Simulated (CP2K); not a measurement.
# CH6Ge (methyl germane): HF/3-21G

Aim: the vertical ionisation energy of CH6Ge (methyl germane) at HF/3-21G, from 2 runs. 

The results are computed with CP2K 2026.2.

12 further runs of the same task are left out: 8 that didn't finish, 4 set aside as unsound or not needed.

**Measured values to compare with.**

From NIST CCCBDB, for the gas: dipole moment 0.64 D.

How close the calculation comes is told below.

## Step 1: Starting point

The species is CH6Ge (8 atoms), meant as a singlet with charge 0. As SMILES, `[CH3][GeH3]`. The shape is that of a PBE0-D4/def2-TZVP optimisation.

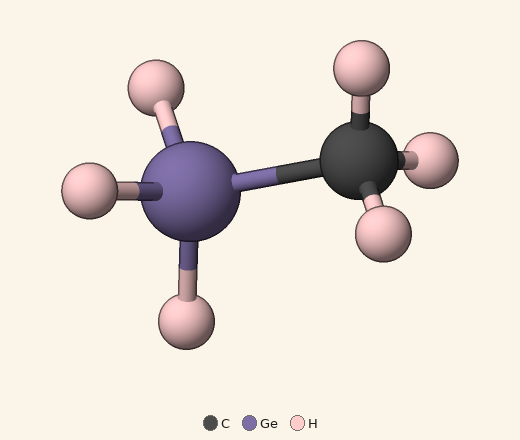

Viewed from a chosen angle; carbon dark grey, germanium purple, hydrogen pink.

## Step 2: The energy at HF/3-21G

mol.inp

```
&GLOBAL
    PROJECT_NAME mol
    RUN_TYPE ENERGY
    PRINT_LEVEL MEDIUM
&END GLOBAL
&FORCE_EVAL
    METHOD QUICKSTEP
    &DFT
        BASIS_SET_FILE_NAME ./3_21g.basis
        POTENTIAL_FILE_NAME POTENTIAL
        CHARGE 0
        MULTIPLICITY 1
        &QS
            METHOD GAPW
            EPS_DEFAULT 1.0E-10
        &END QS
        &MGRID
            CUTOFF 280
            REL_CUTOFF 50
            NGRIDS 4
        &END MGRID
        &POISSON
            PERIODIC NONE
            POISSON_SOLVER MULTIPOLE
        &END POISSON
        &SCF
            SCF_GUESS ATOMIC
            EPS_SCF 1.0E-07
            MAX_SCF 100
            ADDED_MOS 5
            &DIAGONALIZATION
                ALGORITHM STANDARD
            &END DIAGONALIZATION
            &MIXING
                METHOD DIRECT_P_MIXING
                ALPHA 0.4
            &END MIXING
        &END SCF
        &XC
            &XC_FUNCTIONAL NONE
            &END XC_FUNCTIONAL
            &HF
                FRACTION 1
                &SCREENING
                    EPS_SCHWARZ 1.0E-10
                    SCREEN_ON_INITIAL_P F
                &END SCREENING
                &INTERACTION_POTENTIAL
                    POTENTIAL_TYPE COULOMB
                &END INTERACTION_POTENTIAL
                &MEMORY
                    MAX_MEMORY 1050
                &END MEMORY
            &END HF
        &END XC
        &PRINT
            &MOMENTS
                PERIODIC F
                REFERENCE COM
                MAX_MOMENT 1
            &END MOMENTS
            &MO ON
                ENERGIES T
                OCCUPATION_NUMBERS T
                NDIGITS 6
                &EACH
                    QS_SCF 0
                &END EACH
                ADD_LAST NUMERIC
            &END MO
            &LOWDIN ON
            &END LOWDIN
            &HIRSHFELD OFF
            &END HIRSHFELD
        &END PRINT
    &END DFT
    &SUBSYS
        &CELL
            ABC [angstrom] 10.2 9.5 10.4
            PERIODIC NONE
        &END CELL
        &COORD
            UNIT bohr
            C     -0.5875159     0.3596149    -1.8356800
            Ge     0.5610597    -0.3437412     1.6000311
            H     -2.6080110     0.7638273    -1.8453176
            H      0.4134721     1.9883698    -2.6047985
            H     -0.2354599    -1.2649827    -3.0537974
            H      0.0580146     1.9430164     3.3261070
            H      3.4149241    -0.9063126     1.6208181
            H     -0.8422509    -2.6478842     2.6873795
        &END COORD
        &TOPOLOGY
            &CENTER_COORDINATES
            &END CENTER_COORDINATES
        &END TOPOLOGY
        &KIND C
            BASIS_SET 3-21G
            POTENTIAL ALL
            LEBEDEV_GRID 194
            RADIAL_GRID 100
        &END KIND
        &KIND Ge
            BASIS_SET 3-21G
            POTENTIAL ALL
            LEBEDEV_GRID 194
            RADIAL_GRID 100
        &END KIND
        &KIND H
            BASIS_SET 3-21G
            POTENTIAL ALL
            LEBEDEV_GRID 194
            RADIAL_GRID 100
        &END KIND
    &END SUBSYS
&END FORCE_EVAL
```

The run is started by

```console
$ OMP_NUM_THREADS=1 cp2k.psmp mol.inp > mol.out
```

The program printed (excerpt; [...] marks lines left out):

```text
CP2K| version string:                                       CP2K version 2026.2
[...]
 GLOBAL| Method name                                                        CP2K
[...]
 GLOBAL| Run type                                                         ENERGY
[...]
 DFT| Spin restricted Kohn-Sham (RKS) calculation                            RKS
 DFT| Multiplicity                                                             1
[...]
 DFT| Charge                                                                   0
[...]
 QS| Method:                                                                GAPW
[...]
 QS| Density cutoff [a.u.]:                                                140.0
[...]
 QS| Relative density cutoff [a.u.]:                                        25.0
[...]
                             - Atoms:                                          8
[...]
                             - Spherical basis functions:                     43
[...]
 Number of electrons:                                                         44
[...]
     1 P_Mix/Diag. 0.40E+00    1.1     0.44812595     -2106.7471231804 -2.11E+03
[...]
    14 DIIS/Diag.  0.39E-07    0.3     0.00000002     -2106.4719190243  4.55E-13
  *** SCF run converged in    14 steps ***
[...]
  Overlap energy of the core charge distribution:               0.00001756866749
  Self energy of the core charge distribution:               -572.51089921754760
  Core Hamiltonian energy:                                  -1697.40461469352044
  Hartree energy:                                              95.31864946742783
  Exchange-correlation energy:                                  0.00000000000000
  Hartree-Fock Exchange energy:                               -84.68792760928461
[...]
                     Mulliken Population Analysis
 #  Atom  Element  Kind  Atomic population                           Net charge
       1     C        1          7.021964                             -1.021964
       2     Ge       2         31.051499                              0.948501
       3     H        3          0.779713                              0.220287
       4     H        3          0.779669                              0.220331
       5     H        3          0.779731                              0.220269
       6     H        3          1.195858                             -0.195858
       7     H        3          1.195701                             -0.195701
       8     H        3          1.195865                             -0.195865
 # Total charge                             44.000000                 -0.000000
[...]
  Dipole moment [Debye]
    X= -0.1959169E+00 Y=  0.1208893E+00 Z= -0.5926158E+00  Total=      0.6357603
 ENERGY| Total FORCE_EVAL ( QS ) energy [hartree]          -2106.471919024329509
[...]
```

Wall time 5.4 s (1 thread of Arm Neoverse V1, shared host); peak memory 0.52 GiB.

## Step 3: The doublet cation, same level

gas.inp

```
&FORCE_EVAL
  METHOD QS
  &DFT
    BASIS_SET_FILE_NAME ./3_21g.basis
    POTENTIAL_FILE_NAME POTENTIAL
    CHARGE 1
    MULTIPLICITY 2
    UKS T
    ! Quickstep
    &QS
      METHOD GAPW
      EPS_DEFAULT 1.0E-10
    &END QS
    ! plane-wave cutoff in Ry
    &MGRID
      CUTOFF 280
      REL_CUTOFF 50
      NGRIDS 4
    &END MGRID
    &POISSON
      PERIODIC NONE
      POISSON_SOLVER MULTIPOLE
    &END POISSON
    ! SCF settings
    &SCF
      SCF_GUESS ATOMIC
      EPS_SCF 1.0E-06
      MAX_SCF 50
      &OT ON
        MINIMIZER DIIS
        PRECONDITIONER FULL_ALL
      &END OT
      &OUTER_SCF
        EPS_SCF 1.0E-06
        MAX_SCF 10
      &END OUTER_SCF
    &END SCF
    &XC
      &XC_FUNCTIONAL NONE
      &END XC_FUNCTIONAL
      &HF
        FRACTION 1
        &SCREENING
          EPS_SCHWARZ 1.0E-10
          SCREEN_ON_INITIAL_P F
        &END SCREENING
        &INTERACTION_POTENTIAL
          POTENTIAL_TYPE COULOMB
        &END INTERACTION_POTENTIAL
        &MEMORY
          MAX_MEMORY 1050
        &END MEMORY
      &END HF
    &END XC
    ! extra output
    &PRINT
      &MOMENTS
        PERIODIC F
        REFERENCE COM
        MAX_MOMENT 1
      &END MOMENTS
      &MO_CUBES
        NLUMO 1
        NHOMO -1
        WRITE_CUBE F
      &END MO_CUBES
      &LOWDIN ON
      &END LOWDIN
      &HIRSHFELD OFF
      &END HIRSHFELD
      &MO_MOLDEN ON
        NDIGITS 8
        NLUMO 1
      &END MO_MOLDEN
    &END PRINT
  &END DFT
  &SUBSYS
    ! vacuum box
    &CELL
      ABC [angstrom] 10.2 9.5 10.4
      PERIODIC NONE
    &END CELL
    &COORD
      C     -0.310900     0.190300    -0.971400
      Ge     0.296900    -0.181900     0.846700
      H     -1.380100     0.404200    -0.976500
      H      0.218800     1.052200    -1.378400
      H     -0.124600    -0.669400    -1.616000
      H      0.030700     1.028200     1.760100
      H      1.807100    -0.479600     0.857700
      H     -0.445700    -1.401200     1.422100
    &END COORD
    &TOPOLOGY
      &CENTER_COORDINATES
      &END CENTER_COORDINATES
    &END TOPOLOGY
    &KIND C
      BASIS_SET 3-21G
      POTENTIAL ALL
      LEBEDEV_GRID 194
      RADIAL_GRID 100
    &END KIND
    &KIND Ge
      BASIS_SET 3-21G
      POTENTIAL ALL
      LEBEDEV_GRID 194
      RADIAL_GRID 100
    &END KIND
    &KIND H
      BASIS_SET 3-21G
      POTENTIAL ALL
      LEBEDEV_GRID 194
      RADIAL_GRID 100
    &END KIND
  &END SUBSYS
&END FORCE_EVAL
&GLOBAL
  PROJECT gas
  RUN_TYPE ENERGY
  PRINT_LEVEL MEDIUM
&END GLOBAL
```

The run is started by

```console
$ OMP_NUM_THREADS=1 cp2k.psmp -i gas.inp > gas.out 2>&1
```

The program printed (excerpt; [...] marks lines left out):

```text
CP2K| version string:                                       CP2K version 2026.2
[...]
 GLOBAL| Method name                                                        CP2K
[...]
 GLOBAL| Run type                                                         ENERGY
[...]
 DFT| Spin unrestricted (spin-polarized) Kohn-Sham calculation               UKS
 DFT| Multiplicity                                                             2
[...]
 DFT| Charge                                                                   1
[...]
 QS| Method:                                                                GAPW
[...]
 QS| Density cutoff [a.u.]:                                                140.0
[...]
 QS| Relative density cutoff [a.u.]:                                        25.0
[...]
                             - Atoms:                                          8
[...]
                             - Spherical basis functions:                     43
[...]
 Number of electrons:                                                         22
[...]
     1 OT DIIS     0.15E+00    1.2     0.33432643     -2066.2883768346 -2.07E+03
[...]
    22 OT DIIS     0.15E+00    0.4     0.00000086     -2106.0834055880  4.02E-09
  *** SCF run converged in    22 steps ***
[...]
  Overlap energy of the core charge distribution:               0.00001756866362
  Self energy of the core charge distribution:               -572.51089921754760
  Core Hamiltonian energy:                                  -1697.65998360047115
  Hartree energy:                                              95.65842931499378
  Exchange-correlation energy:                                  0.00000000000000
  Hartree-Fock Exchange energy:                               -84.39762614366924
[...]
  Dipole moment [Debye]
    X= -0.1140492E+01 Y=  0.6986375E+00 Z= -0.3413161E+01  Total=      3.6658535
[...]
 HOMO - LUMO gap [eV] :    8.968309
 ENERGY| Total FORCE_EVAL ( QS ) energy [hartree]          -2106.083405588048663
[...]
```

Wall time 34 s (1 thread of Arm Neoverse V1, shared host); peak memory 0.55 GiB.

## Step 4: What came out

Level: HF/3-21G.

| quantity | value |
| --- | --- |
| singlet CH6Ge: total energy | -2106.47192 Eh |
| singlet CH6Ge: dipole moment | 0.64 D |
| singlet CH6Ge: HOMO energy | -11.88 eV |
| singlet CH6Ge: LUMO energy | 4.70 eV |
| singlet CH6Ge: HOMO–LUMO gap | 16.57 eV |
| doublet cation: total energy | -2106.08341 Eh |
| doublet cation: HOMO energy (highest over α and β) | -18.35 eV |
| doublet cation: LUMO energy (lowest over α and β) | -9.38 eV |
| doublet cation: ⟨S²⟩ | 0.757 |
| vertical ionisation energy (to the doublet cation) | 10.572 eV |

What this shows: The vertical ionisation energy comes to 10.57 eV (244 kcal/mol). −ε(HOMO) before ionisation, 11.88 eV, is 1.31 eV above this ionisation energy. At HF/3-21G: Experiment gives 0.64 D for the dipole moment (NIST CCCBDB), so the computed value is within 0.01 D.
